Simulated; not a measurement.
## Run report: Ga2NH3F2, molecular dynamics (part 1 of 2)

System: Ga2NH3F2, SMILES [F][Ga]([F])[NH][GaH2].
Method: RKS BLYP-d3bjatm/6-31G*.

The geometry comes from this level: PBE0-D4/def2-TZVP. Figures and captions count atoms from 1; the log counts them from 0 in places.

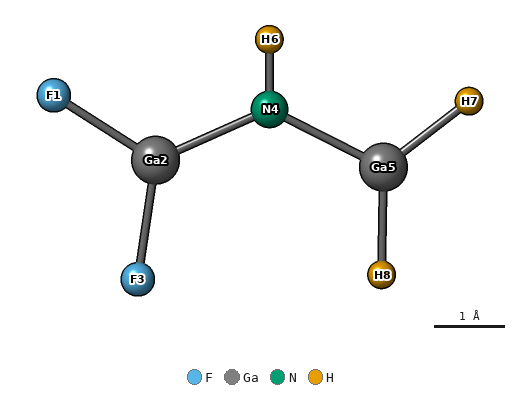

Fig. 1: The structure as given in the input (ball-and-stick view, seen at an oblique angle; atoms are numbered from 1 in the order of the input). Sticks mark near contacts. Bond lengths as drawn: F–Ga 1.74 Å, Ga–H 1.56 Å, Ga–N 1.80 to 1.84 Å and H–N 1.01 Å.

## Summary

```tsv
quantity	value
outcome	finished
mean temperature over the second half	668 K
trajectory	20 steps, 40 fs
ensemble	nvt_langevin
temperature in the input	1000 K
time step	2 fs
potential energy (last step)	−111719.0577 eV
mean-field energy (last step)	−111718.7618 eV
dispersion energy (last step)	−0.2959 eV
SCF solution under orbital rotations (last step)	stable
largest force (length of the vector) (last step)	1.262 eV/Å
dipole moment (last step)	1.68 D
hardware	4 threads of Arm Neoverse V2, 23 GiB of memory available, shared host
wall time	30 s (CPU time 1.9 min)
peak memory	0.19 GiB
```

## Notes

So short a trajectory is not equilibrated. The logged temperature at the start can lie below the typed one, since it is counted over all degrees of freedom. The mean temperature stays far from the 1000 K of the thermostat over the second half: the run isn't equilibrated.

## The input
```yaml
crystal:
  periodic: [false, false, false]
  atoms:
    - {symbol: F, position_ang: [0.665087, -0.617730, 3.028793]}
    - {symbol: Ga, position_ang: [0.660665, -0.643140, 1.286593]}
    - {symbol: F, position_ang: [1.775213, -1.783476, 0.590213]}
    - {symbol: N, position_ang: [-0.398235, 0.411347, 0.281988]}
    - {symbol: Ga, position_ang: [-0.534225, 0.509824, -1.554369]}
    - {symbol: H, position_ang: [-0.994166, 1.025269, 0.820803]}
    - {symbol: H, position_ang: [-1.568240, 1.544443, -2.096635]}
    - {symbol: H, position_ang: [0.393881, -0.446537, -2.357377]}
basis:
  gaussian: {orbitals: "6-31G*"}
hamiltonian: {xc: {name: BLYP}, dispersion: d3bjatm}
md: {timestep: 2 fs, n_steps: 20, ensemble: nvt_langevin, temperature: 1000, initial_velocities: maxwell_boltzmann, friction: 0.01, seed: 462}
```

Launch command:
```bash
dft run in.yaml --threads 4 --pin off --events-out ev --progress --plain --max-ram 10444MiB
```

## Log
```
Functional definition: BLYP
  name "BLYP"
  cite "Becke, Phys. Rev. A 38, 3098 (1988) doi:10.1103/PhysRevA.38.3098"
  cite "Lee, Yang & Parr, Phys. Rev. B 37, 785 (1988) doi:10.1103/PhysRevB.37.785"
  parameter beta = 0.0042
  parameter a = 0.04918
  parameter b = 0.132
  parameter c = 0.2533
  parameter d = 0.349
  exchange = b88_x(beta = beta)
  correlation = lyp_c(a = a, b = b, c = c, d = d)
1352 factors; their error is unknown
mean field evaluation 1: about -111702.6383 eV, gradient 9.8e1 eV
mean field evaluation 2: about -111616.2516 eV, gradient 2.0e2 eV
mean field evaluation 4: about -111718.1759 eV, gradient 2.2e1 eV
mean field evaluation 8: about -111719.1259 eV, gradient 4.2e-1 eV
mean field evaluation 16: about -111719.0898 eV, gradient 1.4e-4 eV
mean field -111719.08975658 eV, -4105.6008226354 hartree, gradient 6.6e-5 eV, S^2 0.000000; 0 other end points of the search recorded, 0 dependent functions left out
the calculation of the forces begins
reference -111719.09017259 eV, -4105.6008379235 hartree; 45, 45 occupied and 76, 76 virtual orbitals, 1352 factors
md step     0: t =     0.00 fs  T =   875.0 K  F+E_penalty+E_count = -111719.39583156 eV  E_kin = 0.904820 eV  (30 SCF iters)
these checks for a lower state are left out or cut short: starts, cluster_reference, orbital_swaps, neighbouring_geometries, increment
1352 factors; their error is unknown
mean field -111718.94653923 eV, -4105.5955594948 hartree, gradient 1.4e-5 eV, S^2 0.000000; 0 other end points of the search recorded, 0 dependent functions left out
[... from here on the field's lines of each further geometry are left out, up to the last ...]
md step     1: t =     2.00 fs  T =   867.1 K  F+E_penalty+E_count = -111719.25366734 eV  E_kin = 0.896673 eV  (32 SCF iters, 5 dispersion substeps)
md step     2: t =     4.00 fs  T =   784.9 K  F+E_penalty+E_count = -111719.12658602 eV  E_kin = 0.811689 eV  (32 SCF iters, 5 dispersion substeps)
md step     3: t =     6.00 fs  T =   612.4 K  F+E_penalty+E_count = -111719.04431634 eV  E_kin = 0.633263 eV  (31 SCF iters, 5 dispersion substeps)
md step     4: t =     8.00 fs  T =   568.8 K  F+E_penalty+E_count = -111719.01503218 eV  E_kin = 0.588231 eV  (31 SCF iters, 5 dispersion substeps)
md step     5: t =    10.00 fs  T =   520.7 K  F+E_penalty+E_count = -111718.95100444 eV  E_kin = 0.538448 eV  (31 SCF iters, 5 dispersion substeps)
md step     6: t =    12.00 fs  T =   652.2 K  F+E_penalty+E_count = -111718.91628604 eV  E_kin = 0.674443 eV  (31 SCF iters, 5 dispersion substeps)
md step     7: t =    14.00 fs  T =   433.0 K  F+E_penalty+E_count = -111718.82485858 eV  E_kin = 0.447772 eV  (31 SCF iters, 5 dispersion substeps)
md step     8: t =    16.00 fs  T =   427.3 K  F+E_penalty+E_count = -111718.85117199 eV  E_kin = 0.441834 eV  (30 SCF iters, 5 dispersion substeps)
md step     9: t =    18.00 fs  T =   486.8 K  F+E_penalty+E_count = -111718.90530623 eV  E_kin = 0.503356 eV  (30 SCF iters, 5 dispersion substeps)
md step    10: t =    20.00 fs  T =   415.1 K  F+E_penalty+E_count = -111718.85293340 eV  E_kin = 0.429243 eV  (31 SCF iters, 5 dispersion substeps)
md step    11: t =    22.00 fs  T =   506.0 K  F+E_penalty+E_count = -111718.91442238 eV  E_kin = 0.523271 eV  (33 SCF iters, 5 dispersion substeps)
md step    12: t =    24.00 fs  T =   607.1 K  F+E_penalty+E_count = -111718.97995314 eV  E_kin = 0.627763 eV  (33 SCF iters, 5 dispersion substeps)
md step    13: t =    26.00 fs  T =   650.0 K  F+E_penalty+E_count = -111719.01876905 eV  E_kin = 0.672139 eV  (32 SCF iters, 5 dispersion substeps)
md step    14: t =    28.00 fs  T =   664.0 K  F+E_penalty+E_count = -111719.03116557 eV  E_kin = 0.686603 eV  (33 SCF iters, 5 dispersion substeps)
md step    15: t =    30.00 fs  T =   725.3 K  F+E_penalty+E_count = -111719.05132644 eV  E_kin = 0.750050 eV  (34 SCF iters, 5 dispersion substeps)
md step    16: t =    32.00 fs  T =   736.7 K  F+E_penalty+E_count = -111719.06845030 eV  E_kin = 0.761840 eV  (33 SCF iters, 5 dispersion substeps)
md step    17: t =    34.00 fs  T =   732.2 K  F+E_penalty+E_count = -111719.04846501 eV  E_kin = 0.757174 eV  (33 SCF iters, 5 dispersion substeps)
md step    18: t =    36.00 fs  T =   719.7 K  F+E_penalty+E_count = -111719.04725737 eV  E_kin = 0.744230 eV  (32 SCF iters, 5 dispersion substeps)
md step    19: t =    38.00 fs  T =   738.8 K  F+E_penalty+E_count = -111719.01307736 eV  E_kin = 0.764007 eV  (33 SCF iters, 5 dispersion substeps)
the calculation of the forces begins
reference -111718.76177294 eV, -4105.5887694589 hartree; 45, 45 occupied and 76, 76 virtual orbitals, 1352 factors
1352 factors; their error is unknown
mean field evaluation 192: about -111718.7613 eV, gradient 1.1e-1 eV
mean field -111718.76135246 eV, -4105.5887540068 hartree, gradient 1.2e-5 eV, S^2 0.000000; 1 other end points of the search recorded, 0 dependent functions left out
the calculation of the forces begins
reference -111718.76177294 eV, -4105.5887694589 hartree; 45, 45 occupied and 76, 76 virtual orbitals, 1352 factors
md step    20: t =    40.00 fs  T =   851.0 K  F+E_penalty+E_count = -111719.05728758 eV  E_kin = 0.880014 eV  (32 SCF iters, 5 dispersion substeps)
```

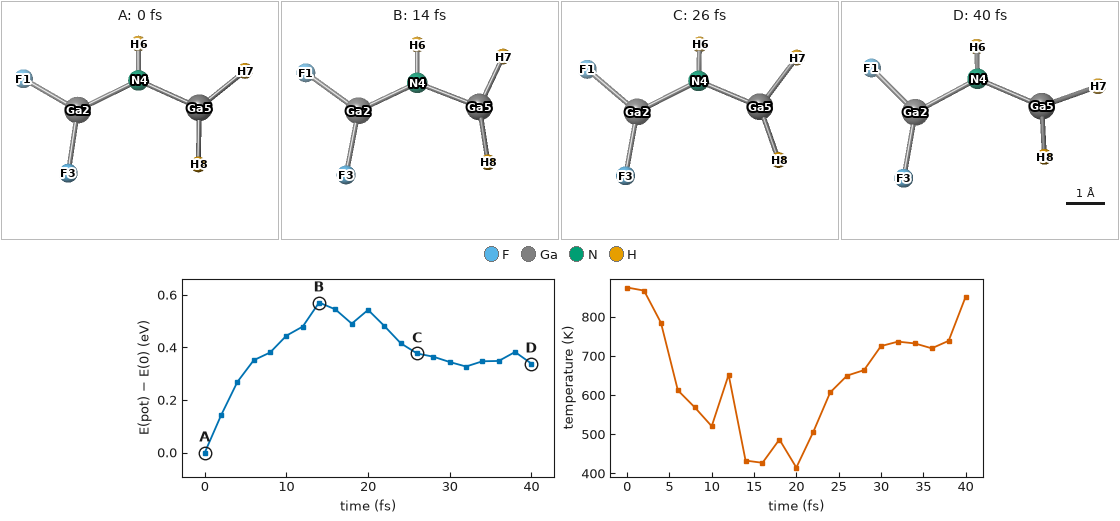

Fig. 2: Frames of the molecular dynamics (ball-and-stick, seen at a tilt) above the curves, on which the letters mark them. The trajectory kept here has 21 frames over 40 fs. The temperature starts at 875 K, ranges from 415 to 875 K and averages 668 K over the second half. The potential energy ends 0.339 eV above its first value. After an unweighted best fit of the last frame on the first, the root-mean-square displacement is 0.29 Å.

```
Total energy: -111719.05770805 eV, -4105.5996448739 hartree
Atom 0 at     0.235733    -0.467510     3.010027 Å, force     0.441142    -0.401254    -0.458888 eV/Å
Atom 1 at     0.685146    -0.703383     1.285336 Å, force    -0.263905     0.080104    -0.380779 eV/Å
Atom 2 at     1.788113    -1.974538     0.617432 Å, force    -0.663679     0.875994     0.620608 eV/Å
Atom 3 at    -0.309912     0.540327     0.271881 Å, force     0.135529    -0.361806    -0.349126 eV/Å
Atom 4 at    -0.533812     0.632737    -1.608104 Å, force    -1.056765     0.043505    -0.189135 eV/Å
Atom 5 at    -1.082874     0.889668     0.854354 Å, force     0.115615     0.035910    -0.007147 eV/Å
Atom 6 at    -1.874201     1.156139    -2.462195 Å, force     0.608926    -0.031187     0.898266 eV/Å
Atom 7 at     0.540866     0.004920    -2.507451 Å, force     0.683136    -0.241266    -0.133799 eV/Å
Dipole moment:    -0.208377     0.241046    -0.146264 e Å
```

## Trajectory as extended XYZ (Å, eV, eV/Å), 21 frames, from step=0 to step=20
```
8
Properties=species:S:1:pos:R:3:forces:R:3 step=0 time_fs=0.0 energy=-111719.39583 temperature=875.0
F     0.6651   -0.6177    3.0288   -0.0254   0.0384   0.7145
Ga    0.6607   -0.6431    1.2866    0.1496  -0.1509   0.0288
F     1.7752   -1.7835    0.5902    0.4214  -0.4313  -0.2711
N    -0.3982    0.4113    0.2820   -0.1549   0.1550  -0.1879
Ga   -0.5342    0.5098   -1.5544   -0.0022  -0.0080  -0.4701
H    -0.9942    1.0253    0.8208   -0.3582   0.3685   0.3194
H    -1.5682    1.5444   -2.0966   -0.1502   0.1514  -0.0477
H     0.3939   -0.4465   -2.3574    0.1199  -0.1231  -0.0859
8
Properties=species:S:1:pos:R:3:forces:R:3 step=1 time_fs=2.0 energy=-111719.25367 temperature=867.1
F     0.6371   -0.6105    3.0273   -0.0120   0.0236   0.6379
Ga    0.6589   -0.6388    1.2817    0.7338  -0.7600   0.4707
F     1.7845   -1.7856    0.5967    0.3313  -0.3341  -0.1916
N    -0.3715    0.3979    0.2842    0.0369  -0.0844  -1.2131
Ga   -0.5323    0.5048   -1.5552   -1.2402   1.4832   0.0730
H    -0.9519    0.9894    0.8224   -1.0663   1.0767   0.8473
H    -1.6076    1.6613   -2.0026    0.4593  -0.5892   0.1386
H     0.3797   -0.3582   -2.3472    0.7572  -0.8159  -0.7629
8
Properties=species:S:1:pos:R:3:forces:R:3 step=2 time_fs=4.0 energy=-111719.12659 temperature=784.9
F     0.6060   -0.6043    3.0273    0.0076   0.0057   0.4447
Ga    0.6581   -0.6368    1.2746    1.3072  -1.3655   1.0687
F     1.7961   -1.7891    0.6004    0.2245  -0.2238  -0.1025
N    -0.3462    0.3838    0.2817   -1.6077   1.5763  -0.4624
Ga   -0.5313    0.5028   -1.5547   -1.6648   2.1244   0.2567
H    -0.9482    1.0024    0.8533    0.1361  -0.1740  -0.3571
H    -1.6340    1.7579   -1.8906    0.7717  -1.0496   0.0757
H     0.3981   -0.2998   -2.3710    0.8254  -0.8934  -0.9238
8
Properties=species:S:1:pos:R:3:forces:R:3 step=3 time_fs=6.0 energy=-111719.04432 temperature=612.4
F     0.5773   -0.5980    3.0325    0.0367  -0.0154   0.1015
Ga    0.6578   -0.6378    1.2669    1.7398  -1.8339   1.6797
F     1.8083   -1.7955    0.6034    0.0987  -0.1009  -0.0096
N    -0.3276    0.3753    0.2777   -2.3367   2.3487  -0.1900
Ga   -0.5312    0.5027   -1.5535   -1.1240   1.8553  -0.1837
H    -0.9354    1.0124    0.8699    0.6162  -0.7114  -0.9093
H    -1.6356    1.8123   -1.7723    0.8221  -1.1999  -0.1226
H     0.4484   -0.2783   -2.4345    0.1472  -0.3426  -0.3660
8
Properties=species:S:1:pos:R:3:forces:R:3 step=4 time_fs=8.0 energy=-111719.01503 temperature=568.8
F     0.5520   -0.5887    3.0405    0.0795  -0.0442  -0.2685
Ga    0.6593   -0.6409    1.2603    1.9705  -2.0944   2.1508
F     1.8193   -1.8043    0.6058   -0.0210   0.0145   0.0727
N    -0.3171    0.3705    0.2745   -1.8356   1.8407  -0.8305
Ga   -0.5317    0.5044   -1.5535   -0.3628   1.3446  -0.6666
H    -0.9057    0.9998    0.8452    0.0414  -0.1417  -0.3754
H    -1.6164    1.8178   -1.6646    0.6764  -1.0822  -0.3485
H     0.5078   -0.2674   -2.5105   -0.5485   0.1627   0.2660
```
